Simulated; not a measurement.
# Charge state −3 of N_i (6-fold void) in AlN (F-43m), part 2 of 2

How does the lattice of AlN (F-43m) respond to N_i (6-fold void) at charge −3, and which states lie at the filling edge? The model is a cell of 54 host atoms with 1 N put in.

Plane-wave PAW DFT, r2SCAN; relaxation and single points of a defect supercell at fixed charge in a uniform background.

So far: Set-up; Geometry, r2SCAN.

**2. Geometry, r2SCAN (continued)**

Level of this step: plane-wave PAW DFT, r2SCAN; relaxation of all atoms of a defect supercell at fixed charge in a uniform background.

The steps of the relaxation:

```
step  energy less that of the first step (eV)  largest force component (eV/Å)
   1                                   0.0000                          7.3118
   2                                  -3.7178                          5.1667
   3                                  -5.9656                          1.2925
   4                                  -6.6357                          1.7841
   5                                  -7.3106                          1.7204
   6                                  -7.8343                          0.8935
   7                                  -7.9604                          1.4460
   8                                  -7.7345                          0.8175
   9                                  -8.1241                          0.2532
  10                                  -7.8488                          0.8431
  11                                  -8.1511                          0.0998
  12                                  -8.1541                          0.0505
  13                                  -8.1546                          0.0367
  14                                  -8.1507                          0.1449
  15                                  -8.1548                          0.0078
```

Relaxation steps 8, 10, 14 were tried and not accepted.

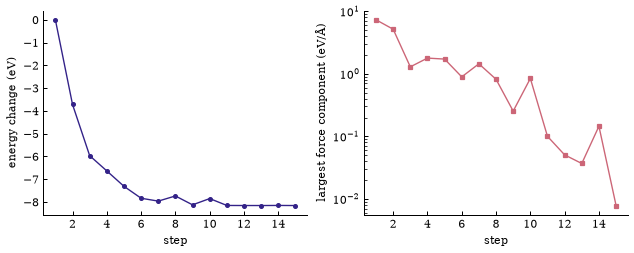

Energy and largest force along the relaxation.

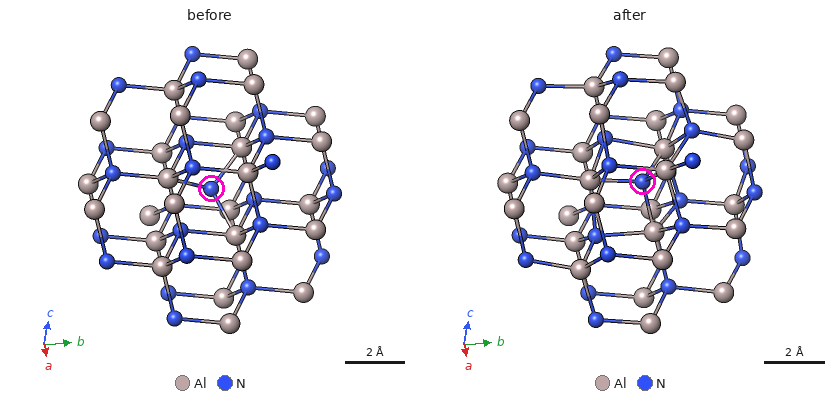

Before and after: the atoms that start within 5 Å of the centre. N55, which moves most, is ringed if it is among them.

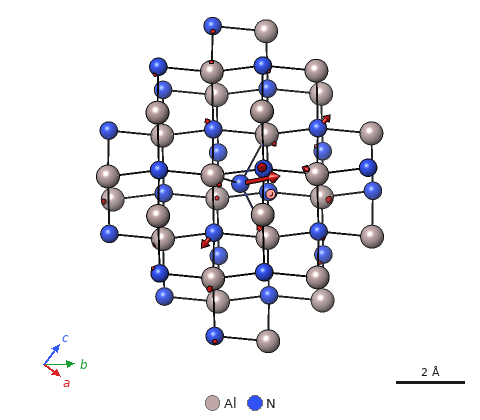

Displacements in the relaxation from the typed sites near the centre, exaggerated, the mean shift taken out; the longest in the cell stands for 0.88 Å.

The atoms that moved most (Å, from the sites as typed, ahead of the random displacement, the mean shift of all atoms taken out):

```
atom      dx      dy      dz  length
 N55   0.527   0.527   0.466   0.879
  N2  -0.272   0.027   0.029   0.275
 N44   0.027  -0.272   0.029   0.275
  N4  -0.020   0.231  -0.009   0.232
 N46   0.231  -0.020  -0.009   0.232
 Al9  -0.049  -0.049  -0.159   0.173
Al19  -0.120   0.048   0.065   0.145
 Al7   0.013   0.014  -0.143   0.145
```

The largest force component ends at 0.0078 eV/Å, within the tolerance of 0.02 eV/Å. The energy fell by 8.15 eV, counted from the randomly displaced start.

Neighbours of N55 at the end:

```
atom  distance (Å)
 Al3         1.794
Al45         1.794
 Al9         1.813
 Al7         1.818
 N40         2.225
  N8         2.326
  N4         2.436
 N46         2.436
  N2         2.440
 N44         2.441
```

**3. Single point on the relaxed structure**

The relaxed structure is kept and the sampling changed to a 2×2×2 shifted mesh. This run also reports how far each state near the gap is spread, and the spin density at the nuclei.

The sampling is now a 2×2×2 shifted mesh.

qm3_M2.point/input.yaml

```yaml
crystal:
  checkpoint: "../qm3_M2.relax.run"
  host: checkpoint
total_charge: -3
basis:
  ecutwfc: 500
  xc_grid: 2
hamiltonian:
  xc: r2scan
kpoints:
  mp_grid: { grid: [2, 2, 2], shift: [0.5, 0.5, 0.5] }
magnetization:
  spin_polarized: true
  initial_magnetization: 2
  spin_locking: { lock_magnetization: hard }
scf:
  occupations: { method: fermi_dirac, width: 0.01 }
  max_iter: 100
output:
  forces: true
  eigenvalues: true
  charged_corrections:
    epsilon: 4.64
    static_epsilon: 8.52
    defect_position: [0.875, 0.208333, 0.208333]
  eigenstates: { localisation: true }
  populations: true
  efg: {}
checkpoint:
  read: "../qm3_M2.relax.run"
  write: "../qm3_M2.point.run"
  compress: false
  write_wavefunctions: false
  write_every: 100000
```

Command:

```console
dft run input.yaml --threads 4 --pin off --max-ram 7536MiB --backend cpu --events-out ev --progress --plain --runs-dir out
```

Numbers of over 12 decimals in the logs are rounded to 6 here.

The program printed:

```text
[...]
crystal.checkpoint: the structure is that of <dir>, a `relax` run, at its step 15: its result, under r2scan at a charge of -3 e; 55 atoms read, 0 with a starting moment; crystal.structure_sha256 for this input is
[...]
Crystal: 55 atoms, lattice volume = 563.217 Å³
Basis set: ecut = 500 eV, 14331 PW (Γ), exchange–correlation on 144×144×144 points (8 copies of the dense FFT grid, shifted against one another)
Bands: 168, of which v1, the nominal top of the filled ones, is band 112 counted from 1 (111 counted from 0)
Symmetry: 1 space group operations
[...]
k-points: 4 of 8 (time reversal used)
[...]
Stability of the state it starts from, as read at its close in the collinear treatment: not read, because the mixer in use, unlike msr1, does not test its closes by its own steps (another_mixer); its run was given moments
Starting moments: Σ|m| = 2 μB on 55 of 55 sites; this step starts from the density that it was given
[...]
SCF iter  10: F=-25416.002809 eV  HF=-25416.002809 eV  |F-HF|=4.87e-10  |Δ(HF+E_count)|=   7.25e-8  Δρ=1.41e-6 (↑1.41e-6 ↓1.39e-6)  dr2=3.09e-8  dr2_τ=4.22e-10  dr2_m=1.18e-9  M=2.000 μB ∫|m|=2.163 μB  ethr=4.46e-11  ⟨swp⟩=12.9  Hψ=6870  notcnv=0
SCF 1 converged in 10 iterations: F = -25416.002809 eV  dr2 = 3.09e-8
[...]
this state was not tested for a lower state beside it, because the mixer in use, unlike msr1, does not test its closes by its own steps (another_mixer; see scf.mixing.algorithm and scf.lower_state_search)
SCF converged after 10 iterations
Magnetization: 2.0000 μB (113.0000 up, 111.0000 down)
Absolute magnetization: 2.1690 μB (∫|ρ↑−ρ↓|, with the PAW one-centre terms)
[...]
Per-site moments (μB) at R_I (Å): [(0.000748593, 0.747759), (0.000773006, 0.747759), (0.00209616, 0.740079), [... 52 left out ...]
Free energy (F): -25416.002809 eV
[...]
Internal energy: -25416.002809 eV  (E = F + TS)
E sigma→0 (E₀):  -25416.002809 eV
Fermi energy:    10.481401 (↑ 11.156574, ↓ 9.537113) eV
[...]
--- Forces (eV/Å), atoms counted from 1 ---
  atom   1  Al     0.07839002     0.01314557     0.01241463
  atom   2  N     -0.10548101    -0.04713443    -0.06504610
  atom   3  Al     0.07349187     0.00070754     0.04113663
  [... 3 atoms left out ...]
  atom   7  Al     0.06178459     0.05561473    -0.03202258
  [... 1 atom left out ...]
  atom   9  Al     0.03041059     0.03424936    -0.00938405
  [... 28 atoms left out ...]
  atom  38  N     -0.06594156    -0.06754643    -0.07036387
  atom  39  Al     0.03105920     0.03108041     0.08747920
  atom  40  N     -0.06131715    -0.05900888    -0.13919894
  [... 3 atoms left out ...]
  atom  44  N     -0.04577398    -0.09488279    -0.06572198
  atom  45  Al    -0.00133336     0.06578960     0.04522445
  [... 9 atoms left out ...]
  atom  55  N     -0.04544846    -0.05126602     0.05675538
  max |Σ_I F_I| component: 3.67e-2 eV/Å
--- PAW observables at the nuclei: V_zz in 10²¹ V/m², potentials from the cell's mean, atoms counted from 1 ---
  [... 2 lines on atoms farther from the defect left out ...]
  atom   2  N  V_zz =    -2.608275   η = 0.2333   by run symmetry: allowed
            electrostatic potential = -517.651894 V   contact ρ = 1409.694267 e/Å³   contact ρ_s (e/Å³): all electrons +0.014640, valence +0.014507
  atom   3  Al V_zz =    -4.203558   η = 0.3609   by run symmetry: allowed
[...]
atom   7  Al V_zz =    -3.336716   η = 0.4734   by run symmetry: allowed
[...]
atom   9  Al V_zz =    -3.287013   η = 0.3665   by run symmetry: allowed
[...]
atom  38  N  V_zz =    -0.399383   η = 0.9399   by run symmetry: allowed
[...]
atom  39  Al V_zz =    -1.016558   η = 0.2863   by run symmetry: allowed
[...]
atom  40  N  V_zz =    +1.158738   η = 0.4563   by run symmetry: allowed
[...]
atom  44  N  V_zz =    -2.604179   η = 0.2356   by run symmetry: allowed
[...]
atom  45  Al V_zz =    -4.196580   η = 0.3570   by run symmetry: allowed
[...]
atom  55  N  V_zz =    +9.752370   η = 0.0240   by run symmetry: allowed
[...]
--- Charged-cell corrections in eV (Makov–Payne, q = -3.000 e, ε = 4.640 of the electrons, 8.520 with the ions) ---
[...]
E_corr1          = +4.884205  (monopole, q²α_M/2εL)
  F Makov-Payne    = n/a  (the rows are of the electrons' constant alone; dft place-levels tells what screens the charge)
[...]
--- Band table (eV; the first three rows and the last of 8) ---
[...]
[... further k-points left out ...]
--- Löwdin populations: 55 sites ---
  site symbol       q [e]    m [muB]
     0     Al      1.9183     0.0065
     1      N      6.0776     0.0051
     2     Al      1.8934    -0.0096
  [... 3 atoms left out ...]
     6     Al      1.8972    -0.0039
  [... 1 atom left out ...]
     8     Al      1.8861    -0.0041
  [... 28 atoms left out ...]
    37      N      6.0687     0.0040
    38     Al      1.9159     0.0119
    39      N      5.9860     0.2415
  [... 3 atoms left out ...]
    43      N      6.0776     0.0051
    44     Al      1.8935    -0.0096
  [... 9 atoms left out ...]
    54      N      6.0182     0.6022
  spilling = 0.009458 (of n_electrons = 224.000000)
```

Elapsed: 1.8 min, on 4 threads of Arm Neoverse V1, shared host; peak memory 3 GiB.

In the SCF lines HF is the Harris–Foulkes energy and dr2 the Hartree energy of the density residual, in eV; the loop may stop once dr2 is under the threshold and the program's other checks hold. Hψ counts applications of the Hamiltonian.

Under r2SCAN at a 2×2×2 shifted mesh the largest force component on this structure is 0.27 eV/Å, so it isn't at rest in these settings.

From eigenstates.tsv, first k-point; energies on the run's zero. The participation number counts the atoms that a state is spread over, of 55; bands count from 0.

```
spin  band  energy (eV)  occupation  participation  largest share on  share
down   105        6.730        1.00           11.7                N4   0.17
down   106        6.838        1.00           10.2               N40   0.21
down   107        7.035        1.00           12.8               N40   0.13
down   108        7.041        1.00           11.9               N44   0.17
down   109        8.557        1.00            4.9               N55   0.41
down   110        8.595        1.00            5.7               N55   0.37
down   111       10.303        0.00            4.3               N55   0.43
down   112       11.827        0.00           41.1              Al19   0.05
down   113       12.071        0.00           50.4               Al7   0.03
down   114       12.100        0.00           49.9              Al11   0.03
down   115       12.165        0.00           51.5              Al37   0.03
  up   107        6.986        1.00           10.8                N2   0.17
  up   108        6.998        1.00           12.6               N44   0.15
  up   109        8.338        1.00            5.2               N55   0.40
  up   110        8.414        1.00            6.1               N55   0.35
  up   111        8.606        1.00            4.8               N55   0.37
  up   112       10.659        1.00           16.1              Al19   0.11
  up   113       11.972        0.00           49.5              Al15   0.03
  up   114       12.013        0.00           45.6              Al35   0.04
  up   115       12.040        0.00           49.7              Al11   0.03
  up   116       12.642        0.00           45.8              Al35   0.05
  up   117       12.695        0.00           46.9              Al11   0.04
```

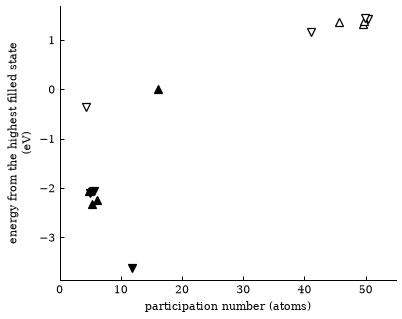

States next to the filling edge at the first k-point: energy against spread. Filled marks are occupied, open marks empty; triangles up and down are the spins.

Under r2SCAN at the first k-point of a 2×2×2 shifted mesh, the highest filled state is spin up, spread over 16 of 55 atoms, and the lowest empty one, 0.36 eV below it, is spin down, spread over 4 of 55 atoms.

Löwdin populations of the atoms near the centre, and their excess over far atoms of the same element, which can also hold differences between inequivalent host sites (the log counts sites from 0):

```
atom  distance from the centre (Å)  electrons  excess
 N55                          0.88      6.018  -0.073
 Al7                          1.67      1.897  -0.011
 Al3                          1.78      1.893  -0.015
Al45                          1.78      1.893  -0.015
 N40                          1.94      5.986  -0.105
  N2                          2.07      6.078  -0.013
 N44                          2.07      6.078  -0.013
 Al9                          2.70      1.886  -0.022
```

The largest moments in the atoms' spheres: N55 0.43, N40 0.18, N8 0.11, N24 0.02, N54 0.02, N20 0.02 μB.

Contact couplings A = (2/3) μ0 ge μB gN μN ρs / (2S h), for each element's most abundant magnetic isotope:

```
atom  isotope  distance from the centre (Å)  contact spin density (e/Å³)  A (MHz)
 N40      14N                          1.94                         1.13     27.1
  N8      14N                          2.89                        0.844     20.2
 N55      14N                          0.88                        0.503     12.0
 N24      14N                          4.69                        0.480     11.5
 N54      14N                          4.69                        0.479     11.5
 N32      14N                          4.72                        0.445     10.7
Al19     27Al                          3.72                        0.111      9.6
Al49     27Al                          3.72                        0.111      9.6
 Al3     27Al                          1.78                       -0.106     -9.1
Al45     27Al                          1.78                       -0.106     -9.1
```

From the caveats of place-levels on the r2SCAN run of this state at a 2×2×2 shifted mesh, each cut to its opening words:

- charge −3 (2 μB): it parts from the run at its places by a charge that spreads by about 1.9 Å along one vector (1.3 Å or more is wide), by its potential at epsilon 4.64, taken [...]
- charge −3 (2 μB): its alignment with the host at atomic sites is doubtful: the mean over the far sites moves by +0.1051 eV from their farther parts to their nearer, more than [...]
- charge −3 (2 μB): the host's ions (past the first shell or, of a walk that freed a part, those that it held) aren't shown at rest: they stand up to 0.248 Å off their sites, 0.82 [...]
- charge −3 (2 μB): its displacements don't fall off away from the defect: farther atoms stand 0.025 Å off the host's places
- charge −3 (2 μB): its moments are held at its close (magnetization.spin_locking), by a field of 0.178 eV a Bohr magneton, and its energy and levels are of the state that this [...]
- charge −3 (2 μB): flagged: stability check not made

**4. What came out**

| Quantity | Value |
| --- | --- |
| charge | −3 |
| total moment | 2.00 μB, locked in the input |
| energy over the lowest state of this charge, uncorrected | 1.67 eV |
| energy gained in the first finished relaxation of this state as set up | 8.15 eV, from the start as set up |
| largest displacement from the places given at the start | 0.88 Å |
| neighbours of N55 | Al 1.79, Al 1.79, Al 1.81, Al 1.82, N 2.23, N 2.33 Å |
| highest filled state at the first k-point | spin up, spread over 16 of 55 atoms |
| lowest empty state at the first k-point | 0.36 eV below it, spin down, spread over 4 of 55 atoms |

What this shows: At charge −3 the cell relaxes by 8.15 eV from its start (a figure that depends in part on that start) in its first finished relaxation; after the last one (r2SCAN) atoms stand up to 0.88 Å from the places given at the start; at the first k-point the highest filled state is spread over 16 of 55 atoms and the lowest empty one lies 0.36 eV below it. place-levels (r2SCAN) holds charge −3 at 0 μB (lowest) and 2 μB (1.44 eV over the lowest), and puts (−2/−3) at 4.34 eV (no change of the lowest state) above the valence top, with a gap of 3.93 eV. Another run of this charge, with another spin or start, lies 1.67 eV lower under r2SCAN at a 2×2×2 shifted mesh, so this is not the ground state. The energy fell by 8.155 eV from the randomly displaced start; against the sites as typed, N55 ends farthest off, by 0.88 Å, once the mean shift is taken out. N55 ends 0.88 Å from where it was put, so the defect's name tells the start alone. Limits: r2SCAN makes the gap too small and tends to spread out bound carriers; force components of up to 0.27 eV/Å remain in a run at the final settings.

[Logs are printed without paths, hosts, clocks, repeated set-up lines and the standing remarks that a program may print on its own settings, such as how far it seeks lower states.]

[Hosts, paths, dates, database ids (printed as entryN), source tags and the programs' standing remarks are cut or masked in the printed files.]

[A defect's name tells the site on which it was built; relaxed atoms can leave that site.]

[For some hosts the program warned that the k-mesh of the response run may be too coarse for force constants and the static dielectric constant; such warnings are not shown here.]
